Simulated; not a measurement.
## Run report: TlCl, single-point calculation

TlCl (Pm-3m, 2 atoms in the cell), computed with DFT, LDA, PAW with the program's default frozen-core files, fully relativistic files with spin-orbit coupling; levels at fixed fractional wave vectors of a strained or displaced cell.

The structure derives from an entry of the Crystallography Open Database. It belongs to a series of runs on one base structure; here: all lengths changed by -0.5 %, PAW files. Figures and captions count atoms from 1; the log counts them from 0 in places.

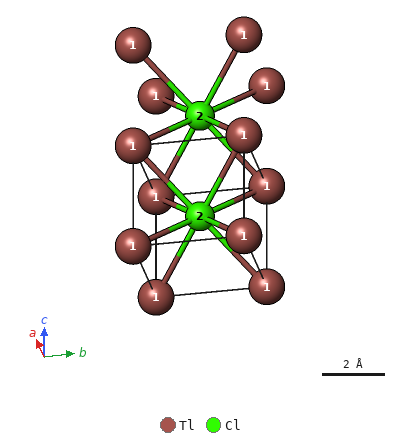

Fig. 1: The input geometry (ball-and-stick view of the cell of the calculation, repeated 1 × 1 × 2, seen at an oblique angle; atoms are numbered from 1 in the order of the input). Near neighbours in the crystal (not all of them lie inside the picture): Tl has 8 Cl at 3.18 Å; Cl has 8 Tl at 3.18 Å.

**Results in brief**

- outcome: converged
- space group (tolerance 0.01 Å): Pm-3m (221)
- electrons treated: 20
- free energy: −12226.4458 eV
- Fermi energy: 6.767 eV
- gap on the k-point mesh: 0.81 eV
- net moment of the cell: 0.00 μB
- integrated absolute moment: 0.00 μB
- pressure: 0.35 GPa
- largest force (length of the vector): under 0.001 eV/Å
- hardware: 1 thread of Arm Neoverse V2, 24 GiB of memory available, shared host
- wall time: 8.1 s
- peak memory: 0.38 GiB

**The input**
```yaml
crystal:
  lattice:
    - [3.67542180211, 0.0, 0.0]
    - [0.0, 3.67542180211, 0.0]
    - [0.0, 0.0, 3.67542180211]
  atoms:
    - { symbol: Tl, position: [0.0, 0.0, 0.0] }
    - { symbol: Cl, position: [0.5, 0.5, 0.5] }
kpoints:
  mp_grid: { grid: [6, 6, 6] }
scf:
  occupations: { method: fixed }
  convergence: { dr2_threshold: 1.0e-10 }
hamiltonian:
  xc: lda
  pseudopotentials: { kind: paw_fr }
magnetization:
  noncollinear: true
  spin_orbit: true
output:
  forces: true
  stress: true
  eigenstates:
    kpoints:
      - [0.0, 0.0, 0.0]
      - [0.5, 0.5, 0.5]
      - [0.0, 0.0, 0.5]
      - [0.0, 0.5, 0.0]
      - [0.5, 0.0, 0.0]
      - [-0.5, -0.5, 0.0]
      - [-0.5, 0.0, -0.5]
      - [0.0, -0.5, -0.5]
  eigenvalues: true
```

Run as:
```bash
dft run input.yaml --threads 1 --pin off --max-ram 3072MiB --backend cpu --events-out ev --progress --plain --runs-dir out
```

**What the program printed**
```
Engine: dft, aarch64-unknown-linux-gnu
Pseudopotentials: kind: paw_fr
Pseudopotential: Tl, paw_fr, valence charge 13, recommended cutoff 420 eV (normal), Tl.paw#standard-fr
Pseudopotential: Cl, paw_fr, valence charge 7, recommended cutoff 420 eV (normal), Cl.paw#standard-fr
Functional definition: SPW92
  exchange = slater_x
  correlation = pw_c
non-collinear run that drives no moment, with spin-orbit: no starting moment large enough to seed its density (crystal.atoms[].spin), no starting occupations that ask for one, no magnetisation constraint and no magnetic field, so the semilocal B_xc is pinned to zero
Crystal: 2 atoms, lattice volume = 49.650 Å³
Basis set: ecut = 420 eV, 949 PW (Γ)
Bands: 28, of which v1, the nominal top of the filled ones, is band 20 counted from 1 (19 counted from 0)
Symmetry: 48 space group operations + 48 with time reversal
Magnetic group: BNS 221.93 (UNI 1595), of the structure as read, at distance tolerance 3.7e-5 Å
k-points: 20 of 216
Projection manifold: j_resolved (fully-relativistic pseudo-atomic orbitals)
Non-local potential: Tl, projectors of the file, l = 0: 2, l = 1: 4, l = 2: 4, l = 3: 2
Non-local potential: Cl, projectors of the file, l = 0: 2, l = 1: 4, l = 2: 4
PAW form: soft (Blöchl's): semilocal exchange-correlation on the pseudo side does not see the compensation charge
PAW frozen core: Tl, regenerated for the run's functional, and the local potential with it (the file was generated under x = pbe(κ = 0.804, μ = 0.2195149727645171), c = pbe(β = 0.06672455060314922))
PAW frozen core: Cl, regenerated for the run's functional, and the local potential with it (the file was generated under x = pbe(κ = 0.804, μ = 0.2195149727645171), c = pbe(β = 0.06672455060314922))
PAW one-centre angular grid: Tl, 590 points (default); XC on 64 Gauss nodes
PAW one-centre angular grid: Cl, 110 points (default); XC on 64 Gauss nodes
Initial density: superposition of atomic densities (chi_scale 0.1, normalization cell, long waves kept (reshape's long-wave potential 0.00 eV rms))
Initial wavefunctions: pseudopotential atomic-orbital guess
Functional: x = slater, c = lda
SCF iter   1: F=—  HF=-12227.144780 eV  |F-HF|=—  |Δ(HF+E_count)|=         —  Δρ=4.64e-2  dr2=2.10e0  dr2_m=0.00e0 (ungated)  ethr=3.10e-3  |M|=0.00e0 ∫|m|=0.00e0 μB  |m|>n=0.0e0 m-floor=0.0e0 τ_xc=0.0e0  β_m=0.30  ⟨swp⟩=4.6  Hψ=1137  notcnv=0  defer=78
preconditioner: auto → none  [insulator: Δε(μ)=0.589 eV  Ē_g=14.157 eV  n_scr=6 (ndim 8)  ℏωp=23.6 eV  f_vac=0.000  ε∞_Penn≈3.8]
SCF iter   2: F=—  HF=-12226.474139 eV  |F-HF|=—  |Δ(HF+E_count)|=   6.71e-1  Δρ=1.06e-2  dr2=8.32e-2  dr2_m=0.00e0 (ungated)  ethr=3.10e-3  |M|=0.00e0 ∫|m|=0.00e0 μB  |m|>n=0.0e0 m-floor=0.0e0 τ_xc=0.0e0  β_m=0.33  ⟨swp⟩=2.8  Hψ=616  notcnv=0  defer=74
SCF iter   3: F=—  HF=-12226.446954 eV  |F-HF|=—  |Δ(HF+E_count)|=   2.72e-2  Δρ=5.18e-3  dr2=9.90e-3  dr2_m=0.00e0 (ungated)  ethr=4.16e-4  |M|=0.00e0 ∫|m|=0.00e0 μB  |m|>n=0.0e0 m-floor=0.0e0 τ_xc=0.0e0  β_m=0.48  ⟨swp⟩=2.7  Hψ=568  notcnv=0  defer=76
SCF iter   4: F=—  HF=-12226.445584 eV  |F-HF|=—  |Δ(HF+E_count)|=   1.37e-3  Δρ=1.52e-3  dr2=5.48e-4  dr2_m=0.00e0 (ungated)  ethr=4.95e-5  |M|=0.00e0 ∫|m|=0.00e0 μB  |m|>n=0.0e0 m-floor=0.0e0 τ_xc=0.0e0  β_m=0.59  ⟨swp⟩=2.1  Hψ=453  notcnv=0  defer=76
SCF iter   5: F=—  HF=-12226.445790 eV  |F-HF|=—  |Δ(HF+E_count)|=   2.06e-4  Δρ=1.42e-4  dr2=6.45e-6  dr2_m=0.00e0 (ungated)  ethr=2.74e-6  |M|=0.00e0 ∫|m|=0.00e0 μB  |m|>n=0.0e0 m-floor=0.0e0 τ_xc=0.0e0  β_m=0.72  ⟨swp⟩=2.4  Hψ=474  notcnv=0  defer=76
SCF iter   6: F=—  HF=-12226.445785 eV  |F-HF|=—  |Δ(HF+E_count)|=   4.97e-6  Δρ=9.65e-6  dr2=2.20e-8  dr2_m=0.00e0 (ungated)  ethr=3.22e-8  |M|=0.00e0 ∫|m|=0.00e0 μB  |m|>n=0.0e0 m-floor=0.0e0 τ_xc=0.0e0  β_m=0.79  ⟨swp⟩=2.5  Hψ=398  notcnv=0  defer=60
SCF iter   7: F=—  HF=-12226.445789 eV  |F-HF|=—  |Δ(HF+E_count)|=   3.63e-6  Δρ=1.41e-6  dr2=1.05e-9  dr2_m=0.00e0 (ungated)  ethr=1.10e-10  |M|=0.00e0 ∫|m|=0.00e0 μB  |m|>n=0.0e0 m-floor=0.0e0 τ_xc=0.0e0  β_m=0.86  ⟨swp⟩=2.0  Hψ=436  notcnv=0  defer=56
SCF iter   8: F=-12226.445789 eV  HF=-12226.445789 eV  |F-HF|=1.82e-12  |Δ(HF+E_count)|=  3.98e-10  Δρ=8.17e-8  dr2=1.67e-12  dr2_m=0.00e0 (ungated)  ethr=1.00e-12  |M|=0.00e0 ∫|m|=0.00e0 μB  |m|>n=0.0e0 m-floor=0.0e0 τ_xc=0.0e0  ⟨swp⟩=11.2  Hψ=1588  notcnv=0
SCF 1 converged in 8 iterations: F = -12226.445789 eV  dr2 = 1.67e-12
  greatest PAW one-centre occupation: 0.965 electrons in one spin orbital (limit 2), on the Tl atom at site 0 (counted from 0), in its partial waves of l = 2
```

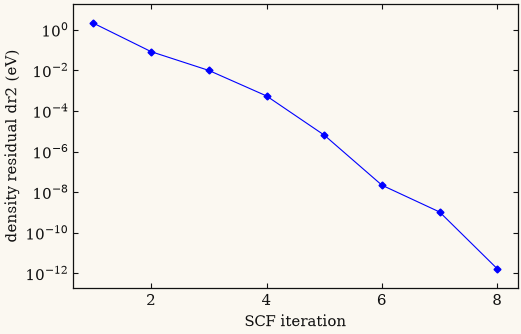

Fig. 2: Convergence of the self-consistent field: density residual dr2 against the SCF iteration. The residual falls at every step.

```
NSCF: frozen V_eff on 8 k-points
SCF converged after 8 iterations
Magnetization: |M| = 0.0000 μB,  M = (+0.0000, +0.0000, +0.0000) μB
Absolute magnetization: 0.0000 μB (∫|m|)
  site 0: m = (+0.0000, +0.0000, +0.0000) μB, |m| = 0.0000 μB  (R = 1.31 Å)
  site 1: m = (+0.0000, +0.0000, +0.0000) μB, |m| = 0.0000 μB  (R = 1.31 Å)
Free energy (F): -12226.445789 eV
Harris-Foulkes:  -12226.445789 eV  (|F-HF|=1.82e-12)
Internal energy: -12226.445789 eV  (E = F + TS)
E sigma→0 (E₀):  -12226.445789 eV
Fermi energy:    6.767116 eV
--- Per-component energies (eV) ---
  E_band       = -15.961668
  E_kinetic    = 493.393142
  E_local      = -1098.720951  (includes V_loc(G=0)·N_el)
  E_nonlocal   = 351.360313
  E_hartree    = 386.058365
  E_xc         = -335.494628
  E_vxc        = -265.366636  (∫ρ·V_xc dr)
  E_paw        = -10525.568786  (= ΣΔE_a)
  E_vpaw       = -268.744368  (= ΣTr[D̂ρ^β])
  E_aug_tail   = 0.000130  (compensation charges beyond the density's cutoff)
  E_ewald      = -1497.554241
  E_core_change = 0.080867  (= ΣΔE_core)
  E_smearing   = -0.000000  (= −TS)
  E_closure    = -0.000000  (closes the sum)
  Σ components = -12226.445789   (vs F -12226.445789, Δ=0.00e0)
--- Forces (eV/Å), atoms counted from 1 ---
  atom   1  Tl     0.00000000     0.00000000     0.00000000
  atom   2  Cl     0.00000000     0.00000000     0.00000000
  max |Σ_I F_I| component: 2.60e-30 eV/Å
--- Stress (GPa, compression-positive) ---
        0.347530       0.000000       0.000000
        0.000000       0.347530       0.000000
        0.000000       0.000000       0.347530
  P = ⅓ Tr σ = 0.3475 GPa (3.475 kbar)
--- Band table (eV; the first three rows and the last of 20) ---
  k-point 0: bands = ["-7.8408", "-7.8408", "-4.5594", "-4.5594", "-4.5594", "-4.5594", "-2.4256", "-2.4256", "-2.4256", "-2.4256", "-2.1948", "-2.1948", "1.7427", "1.7427", "4.4215", "4.4215", "4.6510", "4.6510", "4.6510", "4.6510", "13.2455", "13.2455", "14.0036", "14.0036", "14.0036", "14.0036", "15.5159", "15.5159"]
  k-point 1: bands = ["-7.7496", "-7.7496", "-4.5607", "-4.5607", "-4.5472", "-4.5472", "-2.4274", "-2.4274", "-2.4088", "-2.4088", "-2.2202", "-2.2202", "1.3278", "1.3278", "4.6143", "4.6143", "4.7897", "4.7897", "4.9635", "4.9635", "11.9228", "11.9228", "13.8209", "13.8209", "14.1415", "14.1415", "14.9710", "14.9710"]
  k-point 2: bands = ["-7.5535", "-7.5535", "-4.5636", "-4.5636", "-4.5304", "-4.5304", "-2.4381", "-2.4381", "-2.3834", "-2.3834", "-2.2613", "-2.2613", "0.6490", "0.6490", "4.9510", "4.9510", "5.0836", "5.0836", "5.8250", "5.8250", "9.6465", "9.6465", "12.8943", "12.8943", "13.9949", "13.9949", "14.4899", "14.4899"]
  k-point 19: bands = ["-6.9964", "-6.9964", "-4.5458", "-4.5458", "-4.5458", "-4.5458", "-2.5764", "-2.5764", "-2.2492", "-2.2492", "-2.2492", "-2.2492", "4.0741", "4.0741", "4.0844", "4.0844", "4.0844", "4.0844", "4.6116", "4.6116", "7.5725", "7.5725", "8.9142", "8.9142", "8.9142", "8.9142", "20.0599", "20.0599"]
```

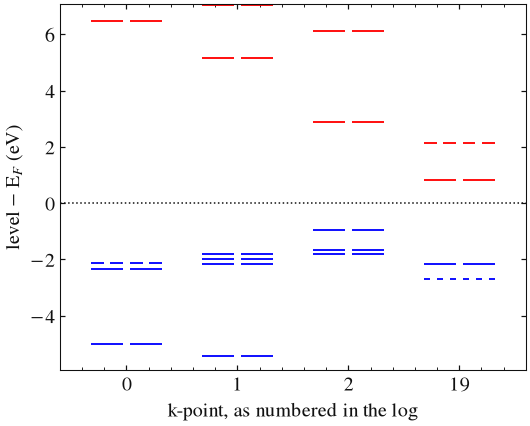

Fig. 3: Kohn–Sham levels near the Fermi level (dotted) at the few k-points that the log prints; levels within 0.02 eV of each other stand side by side. Among these points the highest filled and lowest empty levels are 1.75 eV apart; the gap on the full mesh, 0.81 eV, has an edge at a point that isn't printed.
